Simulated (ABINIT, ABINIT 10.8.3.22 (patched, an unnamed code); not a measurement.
# BN (R3m): one start, several treatments of the self-energy

Aim: compare treatments of exchange, screening and correlation for the gap of BN (R3m).

Method: LDA and many-body steps on it, plane waves, in ABINIT 10.8.3.22 (patched build).

### Step 1. The structure

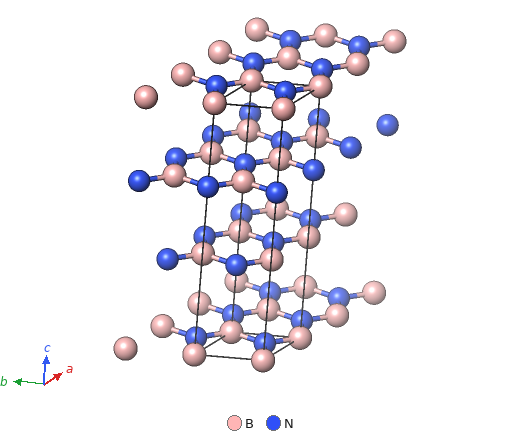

The starting structure, seen from a free direction (boron pink, nitrogen blue). 3×2×1 cells are drawn. This picture shows the conventional cell, with its axes. Bonds to atoms that aren't drawn are left out. Some periodic images of atoms are drawn too.

The cell and positions are those that the Materials Project relaxed with its own functionals (PBE, PBE+U or r2SCAN), kept fixed. This is not the form that BN usually takes at ambient conditions.

### Step 2. Empty states on the mesh, 6×6×6 mesh, 37 bands

This step: ABINIT 10.8.3.22 (patched build); DFT, LDA, plane waves, norm-conserving pseudopotentials.

The sums over transitions need many empty states on a uniform mesh; this step solves for them.

File run.abi:

```
acell 3*1.0 Angstrom
rprim 
  1.251121783212 0.722335498301 3.372934403305
  -1.251121783212 0.722335498301 3.372934403305
  -0.000000000000 -1.444670996678 3.372934403289
ntypat 2
znucl 5 7
natom 2
typat 1 2
xred 
  0.999671200000 0.999671200000 0.999671200000
  0.332761800000 0.332761800000 0.332761800000
pp_dirpath "pseudos"
pseudos "B.upf, N.upf"
ecut 36
ngkpt 6 6 6
nshiftk 1
shiftk 0 0 0
kptopt 1
chksymbreak 0
iscf -2
irdden 1
istwfk *1
nband 37
nbdbuf 4
tolwfr 1e-09
nstep 60
prtvol 0
indata_prefix "in"
outdata_prefix "out"
tmpdata_prefix "tmp"
```

Launch:

```bash
$ abinit run.abi > log
```

Numbers of over 12 decimals in the logs are rounded to 6 here.

The program printed:

```text
.Version 10.8.3.22 of ABINIT. v10.8.2 released Aug 2026.

 Symmetries : space group R3 m (#160); Bravais hR (rhombohedral)
[... echo of the input left out ...]
== DATASET  1 ==================================================================
-   mpi_nproc: 1, omp_nthreads: -1 (-1 if OMP is not activated)

--- !DatasetInfo
iteration_state: {dtset: 1, }
dimensions: {natom: 2, nkpt: 32, mband: 37, nsppol: 1, nspinor: 1, nspden: 1, mpw: 1289, }
cutoff_energies: {ecut:  36.0, pawecutdg:  -1.0, }
[...]
1.55141    1.61221    1.61221    1.64861    1.70875    1.70875    1.86646    1.94488
   1.94488    2.17092    2.18200    2.18200    2.24248    2.32036    2.32036    2.83445
   2.83445    2.91807    3.03925    3.13722    3.25098
 prteigrs : prtvol=0 or 1, do not print more k-points.

== END DATASET(S) ==============================================================
================================================================================

 -outvars: echo values of variables after computation  --------
            nband          37
             nkpt          32
          spgroup         160
 [... the other variables as echoed above ...]

 Calculation completed.
```

It took 35 s on 1 MPI rank of Arm Neoverse V1, shared host; peak memory 0.08 GiB.

Numbers from this step:

- gap: 4.132 eV
- k of the valence top: -0.3333, 0.3333, 0
- k of the conduction bottom: 0.5, 0.5, 0
- least direct gap: 4.588 eV
- k points computed: 32
- lowest point of the top converged band, above the valence top: 68.0565 eV

On this mesh the gap is 4.132 eV.

The density comes from a self-consistent run that is not shown.

### Step 3. Screening, 6×6×6 mesh, 16 bands, screening to 114.3 eV

The RPA dielectric matrix is built and inverted for each q.

This step: RPA screening on LDA, plane waves, norm-conserving pseudopotentials.

Changes to run.abi since step 2:

```diff
@@ -20,10 +20,11 @@
 chksymbreak 0
-iscf -2
-irdden 1
 istwfk *1
-nband 37
-nbdbuf 4
-tolwfr 1e-09
-nstep 60
-prtvol 0
+occopt 1
+irdwfk 1
+optdriver 3
+nband 16
+ecuteps 4.2
+inclvkb 2
+awtr 1
+symchi 1
 indata_prefix "in"
```

Launch:

```bash
$ abinit run.abi > log
```

The program printed:

```text
.Version 10.8.3.22 of ABINIT. v10.8.2 released Aug 2026.

 Symmetries : space group R3 m (#160); Bravais hR (rhombohedral)
[... echo of the input left out ...]
== DATASET  1 ==================================================================
-   mpi_nproc: 1, omp_nthreads: -1 (-1 if OMP is not activated)

--- !DatasetInfo
iteration_state: {dtset: 1, }
dimensions: {natom: 2, nkpt: 32, mband: 16, nsppol: 1, nspinor: 1, nspden: 1, mpw: 1289, }
cutoff_energies: {ecut:  36.0, pawecutdg:  -1.0, }
electrons: {nelect:   8.00000000E+00, charge:   0.00000000E+00, occopt:   1.00000000E+00, tsmear:   1.00000000E-02, }

 SCREENING: Calculation of the susceptibility and dielectric matrices

 Based on a program developped by R.W. Godby, V. Olevano, G. Onida, and L. Reining.
 Incorporated in ABINIT by V. Olevano, G.-M. Rignanese, and M. Torrent.
.Using double precision arithmetic ; gwpc =  8

[... cell and pseudopotentials left out ...]
--------------------------------------------------------------------------------

 ==== K-mesh for the wavefunctions ====
 Number of points in the irreducible wedge :    32
[... list of points left out ...]
 Together with  6 symmetry operations and time-reversal symmetry
 yields   216 points in the full Brillouin Zone.

 ==== Q-mesh for the screening function ====
 Number of points in the irreducible wedge :    32
[... list of points left out ...]
 Together with  6 symmetry operations and time-reversal symmetry
 yields   216 points in the full Brillouin Zone.

 setmesh: FFT mesh size selected  =    25x   25x   25
          total number of points  =        15625

 vcoul_init : cutoff-mode = AUXILIARY_FUNCTION
 q-points for optical limit:   1
     1)      0.000010    0.000020    0.000030

- screening: taking advantage of time-reversal symmetry
- Maximum band index for partially occupied states nbvw = 4
- Remaining bands to be divided among processors   nbcw = 12
- Number of bands treated by each node ~12

 Number of electrons calculated from density =    8.0000; Expected =    8.0000
 average of density, n =  0.064818
 r_s =    1.5443
 omega_plasma =   24.5586 [eV]

 calculating chi0 at frequencies [eV] :
  1    0.000000E+00    0.000000E+00
  2    0.000000E+00    2.455859E+01

--------------------------------------------------------------------------------
  q-point number  1        q = ( 0.000000, 0.000000, 0.000000) [r.l.u.]
--------------------------------------------------------------------------------
[... chi0 elements left out ...]
 For q-point:  0.000010 0.000020 0.000030
  dielectric constant =   3.8726
  dielectric constant without local fields =   4.2028

  Average fulfillment of the sum rule on Im[epsilon] for q-point    1 :     34.86  [%]
[... wings left out ...]
  q-point number  2        q = ( 0.166667, 0.000000, 0.000000) [r.l.u.]
--------------------------------------------------------------------------------
[... chi0 elements left out ...]
  Average fulfillment of the sum rule on Im[epsilon] for q-point    2 :     73.99  [%]

 [... 30 further q-points ...]
```

Elapsed: 41 s, on 1 MPI rank; peak memory 0.2 GiB.

Numbers from this step:

```
ε∞ with local fields, on this mesh, along the program's q direction : 3.873
the same without local fields                                       : 4.203
plasma frequency                                                    : 24.56 eV
plane waves in the screening matrix                                 : 53
```

Local fields lower ε∞ by 8 %.

### Step 4. G0W0, Godby-Needs plasmon pole

The self-energy is evaluated for the states that the input lists, and the levels follow from it, in one-shot runs by the linearised quasiparticle equation.

This step: G0W0 on LDA, plane waves, norm-conserving pseudopotentials.

Changes to run.abi since step 3:

```diff
@@ -23,8 +23,19 @@
 irdwfk 1
-optdriver 3
+optdriver 4
 nband 16
+gwcalctyp 0
+ecutsigx 36
+symsigma 1
+nkptgw 3
+kptgw 
+  -0.3333333333 0.3333333333 0.0000000000
+  0.5000000000 0.5000000000 0.0000000000
+  0.0000000000 0.0000000000 0.0000000000
+bdgw 
+  3 6
+  3 6
+  3 7
 ecuteps 4.2
-inclvkb 2
-awtr 1
-symchi 1
+irdscr 1
+ppmodel 1
 indata_prefix "in"
```

Launch:

```bash
$ abinit run.abi > log
```

The program printed:

```text
.Version 10.8.3.22 of ABINIT. v10.8.2 released Aug 2026.

 Symmetries : space group R3 m (#160); Bravais hR (rhombohedral)
[... echo of the input left out ...]
== DATASET  1 ==================================================================
-   mpi_nproc: 1, omp_nthreads: -1 (-1 if OMP is not activated)

--- !DatasetInfo
iteration_state: {dtset: 1, }
dimensions: {natom: 2, nkpt: 32, mband: 16, nsppol: 1, nspinor: 1, nspden: 1, mpw: 1289, }
cutoff_energies: {ecut:  36.0, pawecutdg:  -1.0, }
electrons: {nelect:   8.00000000E+00, charge:   0.00000000E+00, occopt:   1.00000000E+00, tsmear:   1.00000000E-02, }

 SIGMA: Calculation of the GW corrections

 Based on a program developped by R.W. Godby, V. Olevano, G. Onida, and L. Reining.
 Incorporated in ABINIT by V. Olevano, G.-M. Rignanese, and M. Torrent.
.Using double precision arithmetic ; gwpc =  8

[... cell and pseudopotentials left out ...]
--------------------------------------------------------------------------------

 ==== K-mesh for the wavefunctions ====
 Number of points in the irreducible wedge :    32
[... list of points left out ...]
 Together with  6 symmetry operations and time-reversal symmetry
 yields   216 points in the full Brillouin Zone.

 ==== Q-mesh for screening function ====
 Number of points in the irreducible wedge :    32
[... list of points left out ...]
 Together with  6 symmetry operations and time-reversal symmetry
 yields   216 points in the full Brillouin Zone.

 vcoul_init : cutoff-mode = AUXILIARY_FUNCTION
 q-points for optical limit:   1
     1)      0.000010    0.000020    0.000030
 setmesh: FFT mesh size selected  =    40x   40x   40
          total number of points  =        64000

 Number of electrons calculated from density =    8.0000; Expected =    8.0000
 average of density, n =  0.064818
 r_s =    1.5443
 omega_plasma =   24.5586 [eV]

 === KS Band Gaps ===
  >>>> For spin  1
   Minimum direct gap =   4.5877 [eV], located at k-point      :  -0.3333  0.3333  0.0000
   Fundamental gap    =   4.1319 [eV], Top of valence bands at :  -0.3333  0.3333  0.0000
                                       Bottom of conduction at :   0.5000  0.5000  0.0000
 SIGMA fundamental parameters:
 PLASMON POLE MODEL  1
 number of plane-waves for SigmaX                 1259
 number of plane-waves for SigmaC and W             53
 number of plane-waves for wavefunctions          1259
 number of bands                                    16
 number of independent spin polarizations            1
 number of spinorial components                      1
 number of k-points in IBZ                          32
 number of q-points in IBZ                          32
 number of symmetry operations                       6
 number of k-points in BZ                          216
 number of q-points in BZ                          216
 number of frequencies for dSigma/dE                 9
 frequency step for dSigma/dE [eV]                0.25
 number of omega for Sigma on real axis              0
 max omega for Sigma on real axis  [eV]           0.00
 zcut for avoiding poles [eV]                     0.10

 EPSILON^-1 parameters (SCR file):
 dimension of the eps^-1 matrix on file             53
 dimension of the eps^-1 matrix used                53
 number of plane-waves for wavefunctions          1259
 number of bands                                    16
 number of q-points in IBZ                          32
 number of frequencies                               2
 number of real frequencies                          1
 number of imag frequencies                          1

 matrix elements of self-energy operator (all in [eV])

 Perturbative Calculation

--- !SelfEnergy_ee
iteration_state: {dtset: 1, }
kpoint     : [  -0.333,    0.333,    0.000, ]
spin       : 1
KS_gap     :    4.588
QP_gap     :    6.328
Delta_QP_KS:    1.740
data: !SigmaeeData |
     Band     E0 <VxcDFT>   SigX SigC(E0)      Z dSigC/dE  Sig(E)    E-E0       E
        3  -4.648 -15.963 -22.788   5.109   0.776  -0.289 -17.294  -1.331  -5.979
        4   2.395 -16.410 -19.886   3.147   0.806  -0.241 -16.675  -0.266   2.129
        5   6.983 -11.164  -5.695  -3.694   0.831  -0.204  -9.689   1.474   8.457
        6  14.468  -9.591  -3.736  -4.024   0.839  -0.192  -8.055   1.536  16.004

--- !SelfEnergy_ee
iteration_state: {dtset: 1, }
kpoint     : [   0.500,    0.500,    0.000, ]
spin       : 1
KS_gap     :    5.326
QP_gap     :    7.204
Delta_QP_KS:    1.878
data: !SigmaeeData |
     Band     E0 <VxcDFT>   SigX SigC(E0)      Z dSigC/dE  Sig(E)    E-E0       E
        3  -1.762 -17.243 -22.808   4.590   0.796  -0.256 -18.019  -0.776  -2.538
        4   1.201 -15.176 -19.036   3.254   0.805  -0.242 -15.664  -0.488   0.713
[...]
--- !SelfEnergy_ee
iteration_state: {dtset: 1, }
kpoint     : [   0.000,    0.000,    0.000, ]
spin       : 1
KS_gap     :    6.183
QP_gap     :    7.653
Delta_QP_KS:    1.470
data: !SigmaeeData |
     Band     E0 <VxcDFT>   SigX SigC(E0)      Z dSigC/dE  Sig(E)    E-E0       E
[...]
5   7.279  -8.999  -4.376  -3.485   0.852  -0.173  -8.029   0.971   8.249
        6  14.067 -14.384  -7.395  -3.878   0.835  -0.198 -11.787   2.597  16.664
        7  14.067 -14.384  -7.395  -3.878   0.835  -0.198 -11.787   2.597  16.664

== END DATASET(S) ==============================================================
================================================================================

 -outvars: echo values of variables after computation  --------
           etotal      0.0000000000E+00
            nband          16
             nkpt          32
          spgroup         160
 [... the other variables as echoed above ...]

 Calculation completed.
```

Run time: 8.5 s. Hardware: 1 MPI rank; peak memory 0.26 GiB.

Numbers from this step:

| Property | Result |
| --- | --- |
| G0W0 gap on the points computed | 5.788 eV |
| starting gap on the mesh | 4.132 eV |
| k of the valence top | -0.3333, 0.3333, 0 |
| k of the conduction bottom | 0.5, 0.5, 0 |
| Z at the valence top | 0.806 |
| Z at the conduction bottom | 0.838 |
| least direct G0W0 gap on the computed points | 6.328 eV |

The gap on the mesh goes from 4.13 eV to 5.79 eV, a correction of +1.66 eV.

### Step 5. G0W0, von der Linden-Horsch plasmon pole

Changes to run.abi since step 4:

```diff
@@ -39,3 +39,3 @@
 irdscr 1
-ppmodel 1
+ppmodel 3
 indata_prefix "in"
```

Launch:

```bash
$ abinit run.abi > log
```

The program printed:

```text
.Version 10.8.3.22 of ABINIT. v10.8.2 released Aug 2026.

 Symmetries : space group R3 m (#160); Bravais hR (rhombohedral)
[... echo of the input left out ...]
== DATASET  1 ==================================================================
-   mpi_nproc: 1, omp_nthreads: -1 (-1 if OMP is not activated)

--- !DatasetInfo
iteration_state: {dtset: 1, }
dimensions: {natom: 2, nkpt: 32, mband: 16, nsppol: 1, nspinor: 1, nspden: 1, mpw: 1289, }
cutoff_energies: {ecut:  36.0, pawecutdg:  -1.0, }
electrons: {nelect:   8.00000000E+00, charge:   0.00000000E+00, occopt:   1.00000000E+00, tsmear:   1.00000000E-02, }

 SIGMA: Calculation of the GW corrections

 Based on a program developped by R.W. Godby, V. Olevano, G. Onida, and L. Reining.
 Incorporated in ABINIT by V. Olevano, G.-M. Rignanese, and M. Torrent.
.Using double precision arithmetic ; gwpc =  8

[... cell and pseudopotentials left out ...]
--------------------------------------------------------------------------------

 ==== K-mesh for the wavefunctions ====
 Number of points in the irreducible wedge :    32
[... list of points left out ...]
 Together with  6 symmetry operations and time-reversal symmetry
 yields   216 points in the full Brillouin Zone.

 ==== Q-mesh for screening function ====
 Number of points in the irreducible wedge :    32
[... list of points left out ...]
 Together with  6 symmetry operations and time-reversal symmetry
 yields   216 points in the full Brillouin Zone.

 vcoul_init : cutoff-mode = AUXILIARY_FUNCTION
 q-points for optical limit:   1
     1)      0.000010    0.000020    0.000030
 setmesh: FFT mesh size selected  =    40x   40x   40
          total number of points  =        64000

 Number of electrons calculated from density =    8.0000; Expected =    8.0000
[...]
number of plane-waves for wavefunctions          1259
 number of bands                                    16
 number of q-points in IBZ                          32
 number of frequencies                               2
 number of real frequencies                          1
 number of imag frequencies                          1

 matrix elements of self-energy operator (all in [eV])

 Perturbative Calculation

--- !SelfEnergy_ee
iteration_state: {dtset: 1, }
kpoint     : [  -0.333,    0.333,    0.000, ]
spin       : 1
KS_gap     :    4.588
QP_gap     :    6.383
Delta_QP_KS:    1.796
data: !SigmaeeData |
     Band     E0 <VxcDFT>   SigX SigC(E0)      Z dSigC/dE  Sig(E)    E-E0       E
        3  -4.648 -15.963 -22.788   4.786   0.845  -0.184 -17.685  -1.723  -6.370
        4   2.395 -16.410 -19.886   3.012   0.855  -0.169 -16.807  -0.398   1.997
        5   6.983 -11.164  -5.695  -3.875   0.877  -0.141  -9.766   1.398   8.381
[...]
--- !SelfEnergy_ee
iteration_state: {dtset: 1, }
kpoint     : [   0.500,    0.500,    0.000, ]
spin       : 1
KS_gap     :    5.326
QP_gap     :    7.306
Delta_QP_KS:    1.981
data: !SigmaeeData |
     Band     E0 <VxcDFT>   SigX SigC(E0)      Z dSigC/dE  Sig(E)    E-E0       E
[...]
--- !SelfEnergy_ee
iteration_state: {dtset: 1, }
kpoint     : [   0.000,    0.000,    0.000, ]
spin       : 1
KS_gap     :    6.183
QP_gap     :    7.543
Delta_QP_KS:    1.360
data: !SigmaeeData |
     Band     E0 <VxcDFT>   SigX SigC(E0)      Z dSigC/dE  Sig(E)    E-E0       E
[...]
6  14.067 -14.384  -7.395  -3.899   0.878  -0.139 -11.672   2.712  16.779
        7  14.067 -14.384  -7.395  -3.899   0.878  -0.139 -11.672   2.712  16.779

== END DATASET(S) ==============================================================
================================================================================

 -outvars: echo values of variables after computation  --------
           etotal      0.0000000000E+00
            nband          16
             nkpt          32
          spgroup         160
 [... the other variables as echoed above ...]

 Calculation completed.
```

It took 7.2 s on 1 MPI rank; peak memory 0.26 GiB.

Numbers from this step:

```yaml
g0w0_gap_on_the_points_computed: 5.816 eV
starting_gap_on_the_mesh: 4.132 eV
k_of_the_valence_top: -0.3333, 0.3333, 0
k_of_the_conduction_bottom: 0.5, 0.5, 0
z_at_the_valence_top: 0.855
z_at_the_conduction_bottom: 0.881
least_direct_g0w0_gap_on_the_computed_points: 6.384 eV
```

Against G0W0 in ABINIT (6×6×6 mesh, 16 bands, screening to 114.3 eV, Godby-Needs plasmon pole), the gap moves by +0.028 eV.

### Step 6. G0W0, Engel-Farid plasmon pole

Changes to run.abi since step 5:

```diff
@@ -39,3 +39,3 @@
 irdscr 1
-ppmodel 3
+ppmodel 4
 indata_prefix "in"
```

Launch:

```bash
$ abinit run.abi > log
```

The program printed:

```text
.Version 10.8.3.22 of ABINIT. v10.8.2 released Aug 2026.

 Symmetries : space group R3 m (#160); Bravais hR (rhombohedral)
[... echo of the input left out ...]
== DATASET  1 ==================================================================
-   mpi_nproc: 1, omp_nthreads: -1 (-1 if OMP is not activated)

--- !DatasetInfo
iteration_state: {dtset: 1, }
dimensions: {natom: 2, nkpt: 32, mband: 16, nsppol: 1, nspinor: 1, nspden: 1, mpw: 1289, }
cutoff_energies: {ecut:  36.0, pawecutdg:  -1.0, }
[...]
Band     E0 <VxcDFT>   SigX SigC(E0)      Z dSigC/dE  Sig(E)    E-E0       E
[...]
6  14.067 -14.384  -7.395  -3.852   0.851  -0.175 -11.714   2.670  16.736
        7  14.067 -14.384  -7.395  -3.852   0.851  -0.175 -11.714   2.670  16.736

== END DATASET(S) ==============================================================
================================================================================

 -outvars: echo values of variables after computation  --------
           etotal      0.0000000000E+00
            nband          16
             nkpt          32
          spgroup         160
 [... the other variables as echoed above ...]

 Calculation completed.
```

It took 7.2 s on 1 MPI rank; peak memory 0.26 GiB.

Numbers from this step:

* G0W0 gap on the points computed: 5.81 eV
* starting gap on the mesh: 4.132 eV
* k of the valence top: -0.3333, 0.3333, 0
* k of the conduction bottom: 0.5, 0.5, 0
* least direct G0W0 gap on the computed points: 6.354 eV

Against G0W0 in ABINIT (6×6×6 mesh, 16 bands, screening to 114.3 eV, Godby-Needs plasmon pole), the gap moves by +0.022 eV.

(Continued in part 2 of 2.)

[Paths, hosts, dates, memory and timing lines, banners, echoed tables and standing remarks are left out of the program output.]

[Logs are printed without paths, hosts, clocks, repeated set-up lines and the standing remarks that a program may print on its own settings, such as how far it seeks lower states.]

[Runs of the session that timed out or met a known fault of the program may be left out.]

[Hosts, paths, dates, database ids (printed as entryN), source tags and the programs' standing remarks are cut or masked in the printed files.]

[G0W0 gaps are taken among the corrected bands and points alone; a level outside them can change the order at an edge.]

[Where the unnamed code stands beside ABINIT at settings called matched, ABINIT's density can come from a denser mesh and the files from another edition; pairs whose starting gaps differed by over 0.03 eV were left out, so agreement reads better than it is.]
